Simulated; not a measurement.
# AlN (F-43m): V_Al, q = −1, part 2 of 2

One charge state (−1) of a vacancy in AlN (F-43m), run in a cell of 54 host atoms with 1 Al taken out.

Plane-wave PAW DFT, r2SCAN; relaxation and single points of a defect supercell at fixed charge in a uniform background.

So far: Starting point; Relaxation, r2SCAN.

## (2) Relaxation, r2SCAN (continued)

Level of this step: plane-wave PAW DFT, r2SCAN; relaxation of all atoms of a defect supercell at fixed charge in a uniform background; PAW set soft_1.

Step by step:

```csv
step,energy less that of the first step (eV),largest force component (eV/Å)
1,0.0000,2.2851
2,-1.8103,1.3652
3,-1.9352,1.9322
4,-2.5048,0.3069
5,-2.5227,0.0778
6,-2.5262,0.0392
7,-2.5269,0.0219
8,-2.5271,0.0129
```

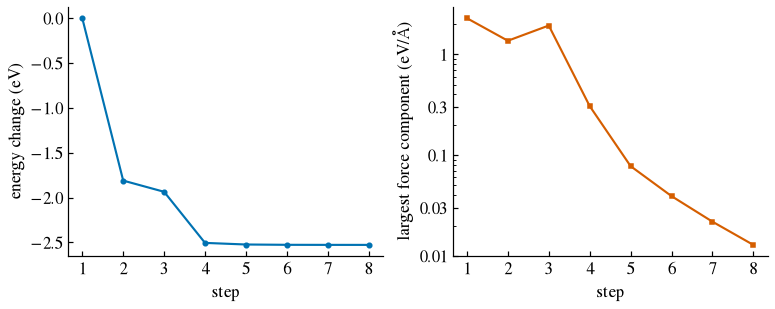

Energy and largest force along the relaxation.

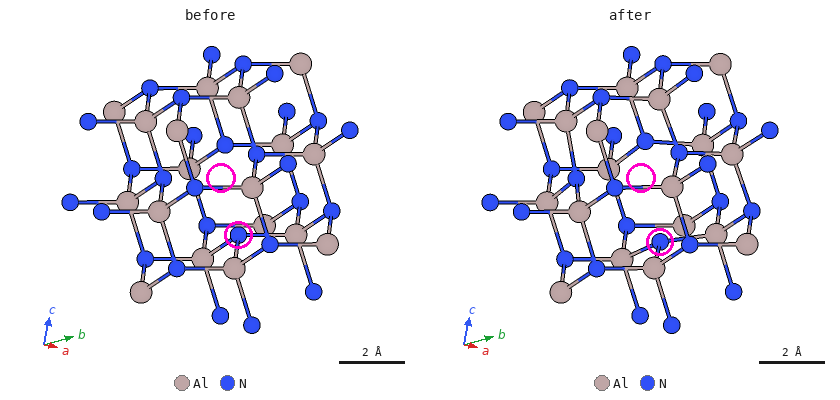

Before and after: the atoms that start within 5 Å of the centre. N34, which moves most, is ringed if it is among them. A ring with no atom in it marks the empty centre.

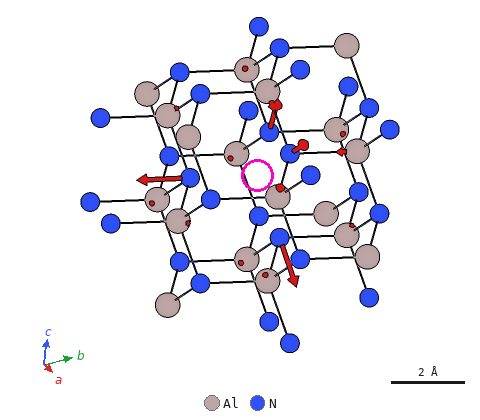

Displacements in the relaxation from the typed sites near the centre, exaggerated; the longest in the cell stands for 0.22 Å. A ring marks the centre wherever it is empty.

The atoms that moved most (Å, from the sites as typed, ahead of the random displacement):

```csv
atom,dx,dy,dz,length
N34,-0.131,-0.131,0.123,0.223
N30,-0.131,0.123,-0.131,0.222
N18,0.123,-0.131,-0.130,0.222
N35,0.084,0.085,0.085,0.146
Al31,-0.033,-0.033,0.031,0.056
Al23,-0.032,0.031,-0.033,0.055
Al52,0.031,-0.032,-0.032,0.055
Al46,0.008,0.001,0.022,0.023
```

The largest force component ends at 0.0129 eV/Å, within the tolerance of 0.02 eV/Å. The energy fell by 2.53 eV, counted from the randomly displaced start.

Neighbours of the ideal centre at the end:

```csv
atom,distance (Å)
N35,2.039
N30,2.113
N18,2.113
N34,2.116
Al31,3.043
Al52,3.045
Al23,3.045
Al25,3.084
Al13,3.084
Al46,3.084
Al5,3.086
Al50,3.086
Al21,3.087
Al17,3.106
Al29,3.106
Al33,3.108
```

## (3) Levels and charges at this geometry

Defect states can disperse in a cell of this size, so the energy is taken again at a 2×2×2 shifted mesh, on the relaxed structure. This run also reports how far each state near the gap is spread, and the spin density at the nuclei.

The sampling is now a 2×2×2 shifted mesh.

qm1_M2.point/input.yaml

```yaml
crystal:
  checkpoint: "../qm1_M2.relax.run"
  host: checkpoint
total_charge: -1
basis:
  ecutwfc: 500
  xc_grid: 2
hamiltonian:
  xc: r2scan
  pseudopotentials: { kind: paw, paw: { folder: soft_1 } }
kpoints:
  mp_grid: { grid: [2, 2, 2], shift: [0.5, 0.5, 0.5] }
magnetization:
  spin_polarized: true
  initial_magnetization: 2
  spin_locking: { lock_magnetization: hard }
scf:
  occupations: { method: fermi_dirac, width: 0.01 }
  max_iter: 100
output:
  forces: true
  eigenvalues: true
  charged_corrections:
    epsilon: 4.64
    static_epsilon: 8.51
    defect_position: [0.333333, 0.666667, 0.666667]
  eigenstates: { localisation: true }
  populations: true
  efg: {}
  band_densities: [{ bands: [v1, v1] }, { bands: [c1, c1] }]
  write_density: true
  write_potential: true
  volumetric_format: npy
checkpoint:
  read: "../qm1_M2.relax.run"
  write: "../qm1_M2.point.run"
  compress: false
  write_wavefunctions: false
  write_every: 100000
```

On the command line:

```
$ dft run input.yaml --threads 4 --pin off --max-ram 7536MiB --backend cpu --events-out ev --progress --plain --runs-dir out
```

Numbers of over 12 decimals in the logs are rounded to 6 here.

Log:

```text
[...]
crystal.checkpoint: the structure is that of <dir>, a `relax` run, at its step 8: its result, under r2scan at a charge of -1 e; 53 atoms read, 0 with a starting moment; crystal.structure_sha256 for this input is
[...]
Crystal: 53 atoms, lattice volume = 563.102 Å³
Basis set: ecut = 500 eV, 14331 PW (Γ), exchange–correlation on 144×144×144 points (8 copies of the dense FFT grid, shifted against one another)
Bands: 161, of which v1, the nominal top of the filled ones, is band 107 counted from 1 (106 counted from 0)
Symmetry: 1 space group operations
[...]
k-points: 4 of 8 (time reversal used)
[...]
Stability of the state it starts from, as read at its close in the collinear treatment: not read, because the mixer in use, unlike msr1, does not test its closes by its own steps (another_mixer); its run was given moments
Starting moments: Σ|m| = 2 μB on 53 of 53 sites; this step starts from the density that it was given
[...]
SCF iter  14: F=-24510.285976 eV  HF=-24510.285976 eV  |F-HF|=9.40e-9  |Δ(HF+E_count)|=   3.58e-8  Δρ=1.25e-6 (↑1.10e-6 ↓1.25e-6)  dr2=1.88e-8  dr2_τ=2.28e-10  dr2_m=9.72e-10  M=2.000 μB ∫|m|=2.277 μB  ethr=4.67e-11  ⟨swp⟩=22.4  Hψ=10893  notcnv=0
SCF 1 converged in 14 iterations: F = -24510.285976 eV  dr2 = 1.88e-8
[...]
this state was not tested for a lower state beside it, because the mixer in use, unlike msr1, does not test its closes by its own steps (another_mixer; see scf.mixing.algorithm and scf.lower_state_search)
SCF converged after 14 iterations
Magnetization: 2.0000 μB (108.0000 up, 106.0000 down)
Absolute magnetization: 2.2806 μB (∫|ρ↑−ρ↓|, with the PAW one-centre terms)
[...]
Per-site moments (μB) at R_I (Å): [(-7.324876344538902e-7, 0.778718), (-0.000541864, 0.780529), (7.196373149852648e-6, 0.779250), [... 50 left out ...]
Free energy (F): -24510.285976 eV
[...]
Internal energy: -24510.285976 eV  (E = F + TS)
E sigma→0 (E₀):  -24510.285976 eV
Entropy (-TS):   -0.000000 eV (-0.000 meV/atom)
Fermi energy:    7.819625 (↑ 8.880433, ↓ 7.819625) eV
[...]
--- Forces (eV/Å), atoms counted from 1 ---
  atom   1  Al     0.09787159     0.00939100     0.00683430
  atom   2  N     -0.09711611    -0.05190355    -0.05176365
  [... 10 atoms left out ...]
  atom  13  Al    -0.06526730    -0.28176369     0.00452809
  [... 4 atoms left out ...]
  atom  18  N     -0.03851091     0.07078910     0.06934668
  [... 4 atoms left out ...]
  atom  23  Al     0.35598965    -0.58242330     0.36192232
  [... 1 atom left out ...]
  atom  25  Al    -0.27548254    -0.06930078     0.00764884
  [... 4 atoms left out ...]
  atom  30  N      0.06874606    -0.03989568     0.07446552
  atom  31  Al     0.36059618     0.36236778    -0.58366784
  [... 2 atoms left out ...]
  atom  34  N      0.06910227     0.07326659    -0.03923499
  atom  35  N     -0.10325013    -0.10505435    -0.10360081
  [... 10 atoms left out ...]
  atom  46  Al     0.00136403    -0.06093516    -0.28561415
  [... 5 atoms left out ...]
  atom  52  Al    -0.57966674     0.36139468     0.36282828
  [... 1 atom left out ...]
  max |Σ_I F_I| component: 7.77e-3 eV/Å
--- PAW observables at the nuclei: V_zz in 10²¹ V/m², potentials from the cell's mean, atoms counted from 1 ---
  [... 24 lines on atoms farther from the defect left out ...]
  atom  13  Al V_zz =    -1.199909   η = 0.5986   by run symmetry: allowed
            electrostatic potential = -1230.640646 V   contact ρ = 10108.367465 e/Å³   contact ρ_s (e/Å³): all electrons -0.131283, valence -0.128281
  [... 8 lines on atoms farther from the defect left out ...]
  atom  18  N  V_zz =    +5.308964   η = 0.0066   by run symmetry: allowed
[...]
atom  23  Al V_zz =    -2.410137   η = 0.0431   by run symmetry: allowed
[...]
atom  25  Al V_zz =    -1.204194   η = 0.5880   by run symmetry: allowed
[...]
atom  30  N  V_zz =    +5.278268   η = 0.0063   by run symmetry: allowed
[...]
atom  31  Al V_zz =    -2.414503   η = 0.0429   by run symmetry: allowed
[...]
atom  34  N  V_zz =    +5.283893   η = 0.0068   by run symmetry: allowed
[...]
atom  35  N  V_zz =    +1.584970   η = 0.0024   by run symmetry: allowed
[...]
atom  46  Al V_zz =    -1.209859   η = 0.6014   by run symmetry: allowed
[...]
atom  52  Al V_zz =    -2.411715   η = 0.0427   by run symmetry: allowed
[...]
--- Charged-cell corrections in eV (Makov–Payne, q = -1.000 e, ε = 4.640 of the electrons, 8.510 with the ions) ---
[...]
E_corr1          = +0.542727  (monopole, q²α_M/2εL)
  F Makov-Payne    = n/a  (the rows are of the electrons' constant alone; dft place-levels tells what screens the charge)
[...]
--- Band table (eV; the first three rows and the last of 8) ---
[...]
[... further k-points left out ...]
--- Löwdin populations: 53 sites ---
  site symbol       q [e]    m [muB]
     0     Al      1.8977     0.0002
     1      N      6.0531    -0.0007
  [... 10 atoms left out ...]
    12     Al      1.8969    -0.0173
  [... 4 atoms left out ...]
    17      N      5.8840     0.5496
  [... 4 atoms left out ...]
    22     Al      1.8996    -0.0094
  [... 1 atom left out ...]
    24     Al      1.8969    -0.0172
  [... 4 atoms left out ...]
    29      N      5.8850     0.5475
    30     Al      1.8996    -0.0094
  [... 2 atoms left out ...]
    33      N      5.8848     0.5479
    34      N      6.0172     0.2446
  [... 10 atoms left out ...]
    45     Al      1.8970    -0.0172
  [... 5 atoms left out ...]
    51     Al      1.8997    -0.0094
  [... 1 atom left out ...]
  spilling = 0.008233 (of n_electrons = 214.000000)
--- Band densities, each state counted as filled ---
  window                                       electrons  max residual (eV)  cut levels
  bands: [v1, v1]                    1.000000 + 1.000000             2.7e-4           0
  bands: [c1, c1]                    1.000000 + 1.000000             2.4e-4           0
```

Elapsed: 1.9 min, on 4 threads of Arm Neoverse V2, shared host; peak memory 2.9 GiB; 7.4 min of CPU time.

In the SCF lines HF is the Harris–Foulkes energy and dr2 the Hartree energy of the density residual, in eV; the loop may stop once dr2 is under the threshold and the program's other checks hold. Hψ counts applications of the Hamiltonian.

Under r2SCAN at a 2×2×2 shifted mesh the largest force component on this structure is 0.58 eV/Å, so it isn't at rest in these settings.

From eigenstates.tsv, first k-point; energies on the run's zero. The participation number counts the atoms that a state is spread over, of 53; bands count from 0.

```csv
spin,band,energy (eV),occupation,participation,largest share on,share
down,100,6.067,1.00,25.9,N35,0.10
down,101,6.113,1.00,16.4,N41,0.10
down,102,6.200,1.00,29.7,N35,0.08
down,103,6.200,1.00,29.7,N35,0.08
down,104,6.306,1.00,7.7,N35,0.23
down,105,7.671,1.00,4.0,N35,0.47
down,106,8.313,0.00,3.7,N30,0.39
down,107,8.315,0.00,3.6,N18,0.48
down,108,11.493,0.00,46.4,Al9,0.03
down,109,11.610,0.00,47.5,Al9,0.03
down,110,11.611,0.00,47.5,Al27,0.03
up,102,5.984,1.00,25.3,N35,0.09
up,103,6.130,1.00,27.2,N37,0.06
up,104,6.130,1.00,27.2,N37,0.06
up,105,6.707,1.00,5.2,N18,0.38
up,106,6.708,1.00,5.2,N30,0.32
up,107,6.807,1.00,2.9,N35,0.58
up,108,11.475,0.00,46.4,Al9,0.03
up,109,11.602,0.00,47.4,Al9,0.03
up,110,11.603,0.00,47.4,Al9,0.03
up,111,11.732,0.00,50.4,N37,0.03
up,112,12.343,0.00,44.2,Al15,0.03
```

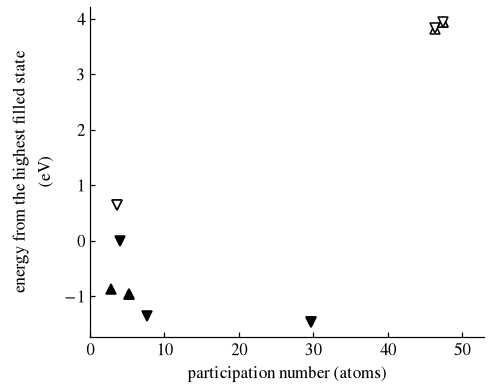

States next to the filling edge at the first k-point: energy against spread. Filled marks are occupied, open marks empty; triangles up and down are the spins.

Under r2SCAN at the first k-point of a 2×2×2 shifted mesh, the highest filled state is spin down, spread over 4 of 53 atoms, and the lowest empty one, 0.64 eV above it, is spin down, spread over 4 of 53 atoms.

Valence electrons by atom (Löwdin), nearest atoms first, with the excess over far atoms of the same element, which can also hold differences between inequivalent host sites (the log counts sites from 0):

```csv
atom,distance from the centre (Å),electrons,excess
N35,2.04,6.017,-0.033
N30,2.11,5.885,-0.165
N18,2.11,5.884,-0.166
N34,2.12,5.885,-0.165
Al31,3.04,1.900,0.003
Al52,3.04,1.900,0.003
Al23,3.04,1.900,0.003
Al25,3.08,1.897,0.001
```

The largest moments in the atoms' spheres: N18 0.37, N34 0.37, N30 0.37, N35 0.16, N49 0.05, N41 0.05 μB.

Isotropic hyperfine couplings from the contact spin densities (Fermi contact term with core polarisation, no dipolar part), the largest:

```csv
atom,isotope,distance from the centre (Å),contact spin density (e/Å³),A (MHz)
N18,14N,2.11,0.559,13.4
N34,14N,2.12,0.557,13.3
N30,14N,2.11,0.557,13.3
Al5,27Al,3.09,-0.131,-11.3
Al13,27Al,3.08,-0.131,-11.3
Al50,27Al,3.09,-0.131,-11.3
Al21,27Al,3.09,-0.131,-11.3
Al46,27Al,3.08,-0.131,-11.3
Al25,27Al,3.08,-0.131,-11.3
Al17,27Al,3.11,-0.127,-10.9
```

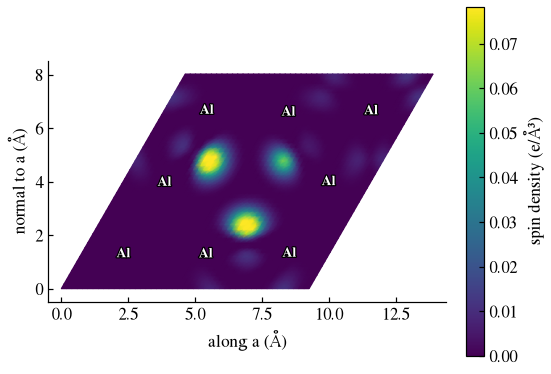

Spin density in the ac plane at fractional y = 0.667, through the centre, with atoms of Al within 0.45 Å of it.

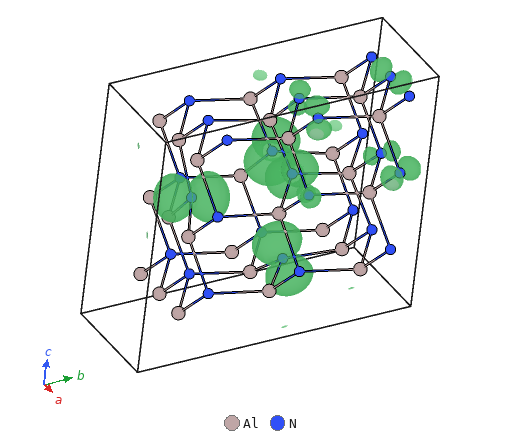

Surface of spin density = 0.037 e/Å³, which holds about 70 % of the integral of its size.

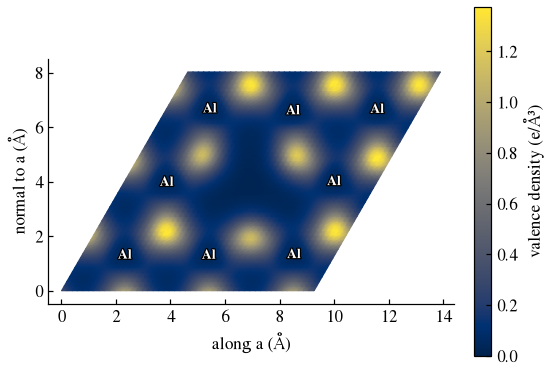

Valence density in the ac plane at fractional y = 0.667, through the centre, with atoms of Al within 0.45 Å of it. It is the smooth field of the valence electrons, not physical close to the nuclei.

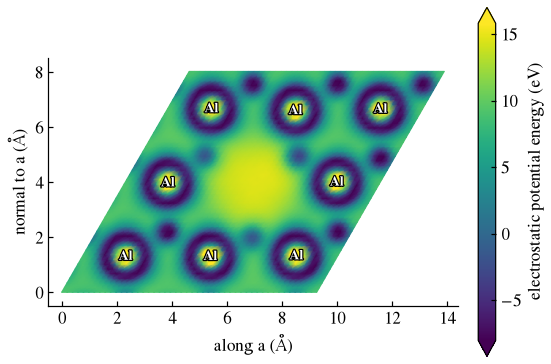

Electrostatic potential energy in the ac plane at fractional y = 0.667, through the centre, with atoms of Al within 0.45 Å of it. With pseudopotentials it is smooth inside the atoms' cores, unlike the true potential.

From the caveats of place-levels on the r2SCAN run of this state at a 2×2×2 shifted mesh, each cut to its opening words:

- charge −1 (2 μB): its alignment with the host at atomic sites is doubtful: the mean over the far sites moves by +0.1456 eV from their farther parts to their nearer, more than [...]
- charge −1 (2 μB): the host's ions (past the first shell or, of a walk that freed a part, those that it held) aren't shown at rest: they stand up to 0.055 Å off their sites, 0.48 [...]
- charge −1 (2 μB): flagged: stability check not made

## (4) Outcome

```yaml
charge: −1
total_moment: 2.00 μB, locked in the input
energy_gained_in_the_first_finished_relaxation_of_this_state_as_set_up: 2.53 eV, from the randomly displaced start
largest_displacement_from_the_ideal_sites: 0.22 Å
atoms_nearest_to_the_centre: N 2.04, N 2.11, N 2.11, N 2.12, Al 3.04, Al 3.04, Al 3.04, Al 3.08, Al 3.08, Al 3.08, Al 3.09, Al 3.09, Al 3.09 Å
correction_by_place_levels_image_charge_and_alignment_r2scan: 0.64 eV
highest_filled_state_at_the_first_k_point: spin down, spread over 4 of 53 atoms
lowest_empty_state_at_the_first_k_point: 0.64 eV above it, spin down, spread over 4 of 53 atoms
largest_moment_in_an_atom_s_sphere: 0.37 μB on N18; 2 others come within a tenth of that
```

**Reading.** At charge −1 the cell relaxes by 2.53 eV from its start (a figure that depends in part on that start) in its first finished relaxation; after the last one (r2SCAN) atoms stand up to 0.22 Å from the ideal sites; at the first k-point the highest filled state is spread over 4 of 53 atoms and the lowest empty one lies 0.64 eV above it. place-levels (r2SCAN) holds charge −1 at 2 μB (lowest) and 0 μB (0.59 eV over the lowest), and puts (0/−1) at 1.68 eV and (−1/−2) at 2.43 eV above the valence top, with a gap of 3.92 eV. The energy fell by 2.527 eV from the randomly displaced start; against the sites as typed, N34 ends farthest off, by 0.22 Å. Against a neutral run at the same places, place-levels reads the difference in charge as narrow (1.26 Å where it is widest against the cell, wide from 1.31 Å); the carrier so read can be that of either run. Keep in mind: r2SCAN makes the gap too small and tends to spread out bound carriers; force components of up to 0.58 eV/Å remain in a run at the final settings.

[Logs are printed without paths, hosts, clocks, repeated set-up lines and the standing remarks that a program may print on its own settings, such as how far it seeks lower states.]

[Hosts, paths, dates, database ids (printed as entryN), source tags and the programs' standing remarks are cut or masked in the printed files.]

[A defect's name tells the site on which it was built; relaxed atoms can leave that site.]

[For some hosts the program warned that the k-mesh of the response run may be too coarse for force constants and the static dielectric constant; such warnings are not shown here.]
